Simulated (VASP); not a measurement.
Born-charge calculation of SiO2 (part 1 of 3)

The run: Born-charge calculation of SiO2 (P3₁21, 9 atoms in the cell). Method and program: Kohn-Sham DFT of a periodic cell, LDA, VASP PAW LDA potentials, recommended, no spin polarisation (VASP 6.6.1).

The structure derives from an entry of the Crystallography Open Database.

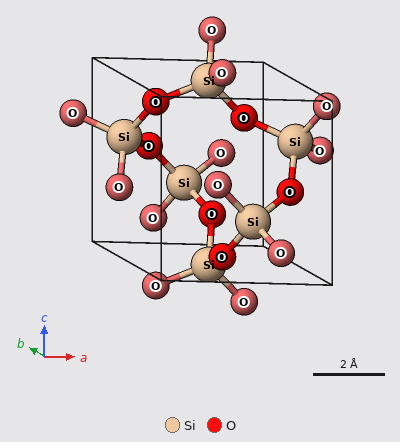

Figure 1. The structure (ball-and-stick view of the cell of the calculation, seen slightly off an axis; neighbours outside the cell are drawn fainter). An atom can appear more than once, as a periodic image. Near neighbours in the periodic cell (some may lie outside the picture): Si has 4 O at 1.61 Å; O has 2 Si at 1.61 Å.

INCAR:
```
PREC = Accurate ; ENCUT = 350
EDIFF = 1E-8 ; ISMEAR = 0
SIGMA = 0.02 ; LREAL = F
LASPH = T ; NELM = 60
ALGO = Fast ; ISIF = 2
LWAVE = F ; LCHARG = F
LEPSILON = T ; IBRION = 8
NSW = 1
```

KPOINTS:
```
Automatic mesh
0
Gamma
  6 6 4
```

POSCAR:
```
SiO2
1.0
    4.8609400000      0.0000000000      0.0000000000
   -2.4304700000      4.2097000000      0.0000000000
    0.0000000000      0.0000000000      5.3631000000
Si O
3 6
Direct
    0.5363600000      0.0000000000      0.3333300000
    1.0000000000      0.5363600000      0.6666700000
    0.4636400000      0.4636400000      0.0000000000
    0.4110000000      0.1332600000      0.1111200000
    0.8667400000      0.2777400000      0.4444500000
    0.7222600000      0.5890000000      0.7777900000
    0.1332600000      0.4110000000      0.8888800000
    0.2777400000      0.8667400000      0.5555500000
    0.5890000000      0.7222600000      0.2222100000
```

Hardware: 1 thread of Intel Xeon @ 2.50GHz (Skylake/Cascade Lake), 64 GiB of memory available, shared host.

Launched with:
```bash
cat potpaw_LDA.64/Si/POTCAR potpaw_LDA.64/O/POTCAR > POTCAR
mpirun -np 1 vasp_std > vasp.out
```

OSZICAR:
```
N       E                     dE             d eps       ncg     rms          rms(c)
DAV:   1     0.234177415239E+03    0.23418E+03   -0.21083E+04  2798   0.113E+03
DAV:   2    -0.724009260704E+02   -0.30658E+03   -0.29896E+03  3532   0.298E+02
DAV:   3    -0.871615919573E+02   -0.14761E+02   -0.14722E+02  3196   0.753E+01
DAV:   4    -0.873362745149E+02   -0.17468E+00   -0.17441E+00  3236   0.871E+00
DAV:   5    -0.873396756261E+02   -0.34011E-02   -0.34000E-02  3166   0.118E+00    0.254E+01
RMM:   6    -0.783065151384E+02    0.90332E+01   -0.33966E+01  2726   0.304E+01    0.123E+01
RMM:   7    -0.783392845849E+02   -0.32769E-01   -0.49499E+00  2726   0.103E+01    0.491E+00
RMM:   8    -0.782433220765E+02    0.95963E-01   -0.42809E-01  2726   0.434E+00    0.121E+00
RMM:   9    -0.782476372196E+02   -0.43151E-02   -0.11159E-01  2726   0.211E+00    0.444E-01
RMM:  10    -0.782495969792E+02   -0.19598E-02   -0.51794E-02  2792   0.113E+00    0.280E-01
[... 390 further cycles ...]
RMM:  14    -0.369593499706E+00   -0.20679E-08   -0.67306E-07  8882   0.511E-04    0.178E-06
RMM:  15    -0.369593497278E+00    0.24287E-08   -0.38048E-07  9138   0.509E-04    0.146E-06
RMM:  16    -0.369593496691E+00    0.58665E-09   -0.62445E-07  9358   0.508E-04    0.309E-07
RMM:  17    -0.369593497995E+00   -0.13044E-08   -0.56365E-07  9515   0.507E-04    0.378E-07
RMM:  18    -0.369593497694E+00    0.30127E-09   -0.63115E-07  9735   0.506E-04    0.268E-07
RMM:  19    -0.369593497630E+00    0.64308E-10   -0.59123E-07  9890   0.506E-04    0.305E-07
RMM:  20    -0.369593497399E+00    0.23078E-09   -0.52400E-07 10005   0.505E-04    0.270E-07
RMM:  21    -0.369593497473E+00   -0.74165E-10   -0.53263E-07 10151   0.505E-04    0.254E-07
RMM:  22    -0.369593497137E+00    0.33605E-09   -0.54870E-07 10274   0.505E-04    0.227E-07
RMM:  23    -0.369593496975E+00    0.16191E-09   -0.53079E-07 10375   0.504E-04    0.249E-07
 Linear response finished
```

Parts of OUTCAR:
```
PREC = Accurate
   ENCUT = 350
   EDIFF = 1E-8
   ISMEAR = 0
   LREAL = F
   LASPH = T
   NELM = 60
   ISIF = 2
   LEPSILON = T
   IBRION = 8
   NSW = 1

 ion  position               nearest neighbor table
   1  0.536  0.000  0.333-   9 1.61   5 1.61   4 1.61   8 1.61   3 3.03   3 3.03   2 3.03   2 3.03

   2  0.000  0.536  0.667-   6 1.61   8 1.61   7 1.61   5 1.61   3 3.03   3 3.03   1 3.03   1 3.03

   3  0.464  0.464  0.000-   7 1.61   4 1.61   6 1.61   9 1.61   2 3.03   2 3.03   1 3.03   1 3.03

   4  0.411  0.133  0.111-   3 1.61   1 1.61
   5  0.867  0.278  0.444-   1 1.61   2 1.61
   6  0.722  0.589  0.778-   2 1.61   3 1.61
   7  0.133  0.411  0.889-   3 1.61   2 1.61
   8  0.278  0.867  0.556-   2 1.61   1 1.61
   9  0.589  0.722  0.222-   1 1.61   3 1.61

  LATTYP: Found a hexagonal cell.
 ALAT       =     4.8609400000
 C/A-ratio  =     1.1033051221

  Lattice vectors:

 A1 = (   4.8609400000,   0.0000000000,   0.0000000000)
 A2 = (  -2.4304700000,   4.2097000000,   0.0000000000)
 A3 = (   0.0000000000,   0.0000000000,   5.3631000000)

Analysis of symmetry for initial positions (statically):
=====================================================================
 Subroutine PRICEL returns:
 Original cell was already a primitive cell.

 Routine SETGRP: Setting up the symmetry group for a
 hexagonal supercell.

 Subroutine GETGRP returns: Found  2 space group operations
 (whereof  2 operations were pure point group operations)
 out of a pool of 24 trial point group operations.

The static configuration has the point symmetry C_2 .

Analysis of symmetry for dynamics (positions and initial velocities):
=====================================================================
 Subroutine PRICEL returns:
 Original cell was already a primitive cell.

 Routine SETGRP: Setting up the symmetry group for a
 hexagonal supercell.

 Subroutine GETGRP returns: Found  2 space group operations
 (whereof  2 operations were pure point group operations)
 out of a pool of 24 trial point group operations.

The dynamic configuration has the point symmetry C_2 .

 Subroutine INISYM returns: Found  2 space group operations
 (whereof  2 operations are pure point group operations),
 and found     1 'primitive' translations

----------------------------------------------------------------------------------------

                                     Primitive cell

  volume of cell :     109.7456

  direct lattice vectors                    reciprocal lattice vectors
     4.860940000  0.000000000  0.000000000     0.205721527  0.118773309  0.000000000
    -2.430470000  4.209700000  0.000000000     0.000000000  0.237546619  0.000000000
     0.000000000  0.000000000  5.363100000     0.000000000  0.000000000  0.186459324

  length of vectors
     4.860940000  4.860942142  5.363100000     0.237546723  0.237546619  0.186459324

  position of ions in fractional coordinates (direct lattice)
     0.536360000  0.000000000  0.333330000
     1.000000000  0.536360000  0.666670000
     0.463640000  0.463640000  0.000000000
     0.411000000  0.133260000  0.111120000
     0.866740000  0.277740000  0.444450000
     0.722260000  0.589000000  0.777790000
     0.133260000  0.411000000  0.888880000
     0.277740000  0.866740000  0.555550000
     0.589000000  0.722260000  0.222210000

  ion indices of the primitive-cell ions
   primitive index   ion index
                 1           1
                 2           2
                 3           3
                 4           4
                 5           5
                 6           6
                 7           7
                 8           8
                 9           9

----------------------------------------------------------------------------------------

 KPOINTS: Automatic mesh

Automatic generation of k-mesh.
 Grid dimensions read from file:
 generate k-points for:    6    6    4

 Generating k-lattice:

  Cartesian coordinates                     Fractional coordinates (reciprocal lattice)
     0.034286921  0.019795552  0.000000000     0.166666667 -0.000000000  0.000000000
     0.000000000  0.039591103  0.000000000     0.000000000  0.166666667  0.000000000
     0.000000000  0.000000000  0.046614831     0.000000000  0.000000000  0.250000000

  Length of vectors
     0.039591121  0.039591103  0.046614831

  Shift w.r.t. Gamma in fractional coordinates (k-lattice)
     0.000000000  0.000000000  0.000000000

 Subroutine IBZKPT returns following result:
 ===========================================

 Found     47 irreducible k-points:

 Following reciprocal coordinates:
            Coordinates               Weight
  0.000000  0.000000  0.000000      1.000000
  0.166667  0.000000  0.000000      4.000000
 -0.166667  0.166667  0.000000      2.000000
  0.333333  0.000000  0.000000      4.000000
 -0.333333  0.333333  0.000000      2.000000
  0.500000  0.000000  0.000000      2.000000
  0.500000  0.500000  0.000000      1.000000
  0.166667  0.166667  0.000000      2.000000
 -0.166667  0.333333  0.000000      4.000000
  0.333333  0.166667  0.000000      4.000000
 -0.166667  0.500000  0.000000      4.000000
  0.500000  0.333333  0.000000      4.000000
  0.333333  0.333333  0.000000      2.000000
  0.000000  0.000000  0.250000      2.000000
  0.166667  0.000000  0.250000      4.000000
  0.000000  0.166667  0.250000      4.000000
 -0.166667  0.166667  0.250000      2.000000
  0.166667 -0.166667  0.250000      2.000000
  0.333333  0.000000  0.250000      4.000000
  0.000000  0.333333  0.250000      4.000000
 -0.333333  0.333333  0.250000      2.000000
  0.333333 -0.333333  0.250000      2.000000
  0.500000  0.000000  0.250000      4.000000
  0.500000  0.500000  0.250000      2.000000
 [... further k-points ...]
   k-points           NKPTS =     47   k-points in BZ     NKDIM =     47   number of bands    NBANDS=     29
   number of dos      NEDOS =    301   number of ions     NIONS =      9
   total plane-waves  NPLWV =  32400
   dimension x,y,z NGX =    30 NGY =   30 NGZ =   36
   dimension x,y,z NGXF=    60 NGYF=   60 NGZF=   72
   ions per type =               3   6
   NGX,Y,Z   is equivalent  to a cutoff of  10.26, 10.26, 11.16 a.u.
   NGXF,Y,Z  is equivalent  to a cutoff of  20.52, 20.52, 22.32 a.u.
 SYSTEM =  unknown system
   PREC   = accura    normal or accurate (medium, high low for compatibility)
   ISTART =      0    job   : 0-new  1-cont  2-samecut
   ICHARG =      2    charge: 1-file 2-atom 10-const
   ISPIN  =      1    spin polarized calculation?
   LNONCOLLINEAR =      F non collinear calculations
   LSORBIT =      F    spin-orbit coupling
   LASPH  =      T    aspherical Exc in radial PAW
   ENCUT  =  350.0 eV  25.72 Ry    5.07 a.u.   7.41  7.41  8.18*2*pi/ulx,y,z
   NELM   =     60;   NELMIN=  2; NELMDL= -5     # of ELM steps
   EDIFF  = 0.1E-07   stopping-criterion for ELM
   LREAL  =      F    real-space projection
   EDIFFG = 0.1E-06   stopping-criterion for IOM
   NSW    =      1    number of steps for IOM
   IBRION =      8    ionic relax: 0-MD 1-quasi-New 2-CG
   NFREE  =      0    steps in history (QN), initial steepest desc. (CG)
   ISIF   =      2    stress and relaxation
   ISYM   =      2    0-nonsym 1-usesym 2-fastsym
   POTIM  = 0.5000    time-step for ionic-motion
   TEBEG  =    0.0;   TEEND  =   0.0 temperature during run
   PSTRESS=    0.0 pullay stress
   NELECT =      48.0000    total number of electrons
   NUPDOWN=      -1.0000    fix difference up-down
   EMIN   =  10.00;   EMAX   =-10.00  energy-range for DOS
   EFERMI =   0.00;   METHOD = LEGACY
   ISMEAR =     0;   SIGMA  =   0.02  broadening in eV -4-tet -1-fermi 0-gaus
   EFERMI_NEDOS =   21; number of points for ismear=-14 and -15
   IALGO  =     68    algorithm
   IMIX   =      4    mixing-type and parameters
     AMIX     =   0.40;   BMIX     =  1.00
     AMIX_MAG =   1.60;   BMIX_MAG =  1.00
  volume/ion in A,a.u.               =      12.19        82.29
  Fermi-wavevector in a.u.,A,eV,Ry     =   1.242680  2.348326 21.010862  1.544255
  Thomas-Fermi vector in A             =   2.377024
   LORBIT       =      0    0 simple, 1 ext, 2 COOP (PROOUT), +10 PAW based schemes
   GGA     = CA    functional components
   LHFCALC =     F    Hartree Fock is set to
   AEXX    =    0.0000 exact exchange contribution
   IVDW    =     0    specifies the selected vdW correction
   LEPSILON=     T    determine dielectric tensor
   LRPA    =     F    only Hartree local field effects (RPA)
 non-spin polarized calculation
 RMM-DIIS sequential band-by-band and
 Gauss-broadening in eV      SIGMA  =   0.02
  energy-cutoff  :      350.00
  volume of cell :      109.75
 maximum number of plane-waves:      1660
 NGX is ok and might be reduce to    30
   NGX = 15   NGY = 15   NGZ = 17

--------------------------------------- Ionic step        1  -------------------------------------------

 number of electron      47.9999959 magnetization

 E-fermi :   1.2324     XC(G=0):  -9.9809     alpha+bet :-10.7473

 val. band max:        1.0719915941   @ k =   0.3333   0.3333   0.0000
 cond. band min:       6.9040195215   @ k =   0.0000   0.0000   0.0000
 fundamental gap:      5.8320279275
 Fermi energy:         1.2323685556

 k-point     1 :       0.0000    0.0000    0.0000
  band No.  band energies     occupation
      1     -18.1688      2.00000
      2     -16.5643      2.00000
      3     -16.5641      2.00000
      4     -15.8625      2.00000
      5     -15.8569      2.00000
      6     -15.8567      2.00000
      7      -7.1192      2.00000
      8      -7.1190      2.00000
      9      -4.4253      2.00000
     10      -4.3294      2.00000
     11      -4.1783      2.00000
     12      -4.1782      2.00000
     13      -1.9772      2.00000
     14      -1.9771      2.00000
     15      -1.6276      2.00000
     16      -1.3987      2.00000
     17      -0.3858      2.00000
     18      -0.3858      2.00000
     19      -0.3022      2.00000
     20       0.0282      2.00000
     21       0.0283      2.00000
     22       0.1941      2.00000
     23       0.7900      2.00000
     24       0.7901      2.00000
     25       6.9040      0.00000
     26      10.1374      0.00000
     27      10.1375      0.00000
     28      10.8240      0.00000
     29      10.8281      0.00000

 k-point     2 :       0.1667    0.0000    0.0000
  band No.  band energies     occupation
      1     -18.0817      2.00000
      2     -16.6545      2.00000
      3     -16.5501      2.00000
      4     -15.9137      2.00000
      5     -15.8765      2.00000
      6     -15.8467      2.00000
      7      -7.1598      2.00000
      8      -6.9404      2.00000
      9      -4.4330      2.00000
     10      -4.3534      2.00000
     11      -4.2806      2.00000
     12      -4.0341      2.00000
     13      -2.1002      2.00000
     14      -1.9108      2.00000
     15      -1.6092      2.00000
     16      -1.2388      2.00000
     17      -0.6683      2.00000
     18      -0.4069      2.00000
     19      -0.3295      2.00000
     20      -0.0389      2.00000
     21       0.0479      2.00000
     22       0.1608      2.00000
     23       0.8256      2.00000
     24       0.8635      2.00000
     25       7.3490      0.00000
     26      10.1869      0.00000
     27      10.2309      0.00000
     28      10.7444      0.00000
     29      10.9231      0.00000

 k-point     3 :      -0.1667    0.1667    0.0000
  band No.  band energies     occupation
      1     -18.0816      2.00000
      2     -16.6545      2.00000
      3     -16.5503      2.00000
      4     -15.9138      2.00000
      5     -15.8765      2.00000
      6     -15.8466      2.00000
      7      -7.1597      2.00000
      8      -6.9406      2.00000
      9      -4.4330      2.00000
     10      -4.3534      2.00000
     11      -4.2806      2.00000
     12      -4.0342      2.00000
     13      -2.1003      2.00000
     14      -1.9107      2.00000
     15      -1.6092      2.00000
     16      -1.2389      2.00000
     17      -0.6683      2.00000
     18      -0.4070      2.00000
     19      -0.3295      2.00000
     20      -0.0390      2.00000
     21       0.0480      2.00000
     22       0.1608      2.00000
     23       0.8255      2.00000
     24       0.8635      2.00000
     25       7.3490      0.00000
     26      10.1868      0.00000
     27      10.2312      0.00000
     28      10.7443      0.00000
     29      10.9238      0.00000

 k-point     4 :       0.3333    0.0000    0.0000
  band No.  band energies     occupation
      1     -17.8475      2.00000
      2     -16.9201      2.00000
      3     -16.5212      2.00000
      4     -15.9587      2.00000
      5     -15.9071      2.00000
      6     -15.8685      2.00000
      7      -7.2384      2.00000
      8      -6.5378      2.00000
      9      -4.6319      2.00000
     10      -4.4148      2.00000
     11      -4.3091      2.00000
     12      -3.7163      2.00000
     13      -2.1883      2.00000
     14      -1.7811      2.00000
     15      -1.6322      2.00000
     16      -1.2499      2.00000
     17      -1.0226      2.00000
     18      -0.5770      2.00000
     19      -0.4260      2.00000
     20      -0.0549      2.00000
     21       0.0418      2.00000
     22       0.2617      2.00000
     23       0.8282      2.00000
     24       0.9748      2.00000
     25       8.3841      0.00000
     26      10.2924      0.00000
     27      10.2983      0.00000
     28      10.7847      0.00000
     29      11.2660      0.00000

 k-point     5 :      -0.3333    0.3333    0.0000
  band No.  band energies     occupation
      1     -17.8474      2.00000
      2     -16.9201      2.00000
      3     -16.5213      2.00000
      4     -15.9587      2.00000
      5     -15.9072      2.00000
      6     -15.8684      2.00000
      7      -7.2383      2.00000
      8      -6.5379      2.00000
      9      -4.6320      2.00000
     10      -4.4147      2.00000
     11      -4.3090      2.00000
     12      -3.7163      2.00000
     13      -2.1884      2.00000
     14      -1.7811      2.00000
     15      -1.6323      2.00000
     16      -1.2499      2.00000
     17      -1.0225      2.00000
     18      -0.5771      2.00000
     19      -0.4260      2.00000
     20      -0.0549      2.00000
     21       0.0418      2.00000
     22       0.2618      2.00000
     23       0.8282      2.00000
     24       0.9748      2.00000
     25       8.3841      0.00000
     26      10.2894      0.00000
     27      10.2984      0.00000
     28      10.7835      0.00000
     29      11.2702      0.00000

 [... the levels of 18 k-points are left out ...]

 k-point    24 :       0.5000    0.5000    0.2500
  band No.  band energies     occupation
      1     -17.6029      2.00000
      2     -17.1265      2.00000
      3     -16.5800      2.00000
      4     -15.9767      2.00000
      5     -15.9283      2.00000
      6     -15.8742      2.00000
      7      -7.2009      2.00000
      8      -6.2244      2.00000
      9      -5.1003      2.00000
     10      -4.3499      2.00000
     11      -4.0564      2.00000
     12      -3.7160      2.00000
     13      -2.1733      2.00000
     14      -2.0742      2.00000
     15      -1.5202      2.00000
     16      -1.3156      2.00000
     17      -0.8068      2.00000
     18      -0.7250      2.00000
     19      -0.3606      2.00000
     20      -0.0977      2.00000
     21       0.1376      2.00000
     22       0.3829      2.00000
     23       0.5968      2.00000
     24       0.9612      2.00000
     25       9.5429      0.00000
     26      10.0199      0.00000
     27      10.4201      0.00000
     28      10.8556      0.00000
     29      11.6429      0.00000

 [... further k-points ...]

  FORCE on cell =-STRESS in cart. coord.  units (eV):
  Direction    XX          YY          ZZ          XY          YZ          ZX
  --------------------------------------------------------------------------------------
  -------------------------------------------------------------------------------------
  Total      -10.6572015    -10.6578367    -10.6663315     -0.0005392     -0.0004656      0.0008065
  in kB     -155.5845462   -155.5938192   -155.7178349     -0.0078723     -0.0067979      0.0117744
  external PRESSURE =    -155.6320668 kB  Pullay stress =       0.0000000 kB

 VOLUME and BASIS-vectors are now :
```

Cost: the VASP run behind this (9 atoms in its input) took 1.7 h on one MPI rank of Intel Xeon Platinum 8175M (Skylake/Cascade Lake). The machine was shared, so the time is rough.
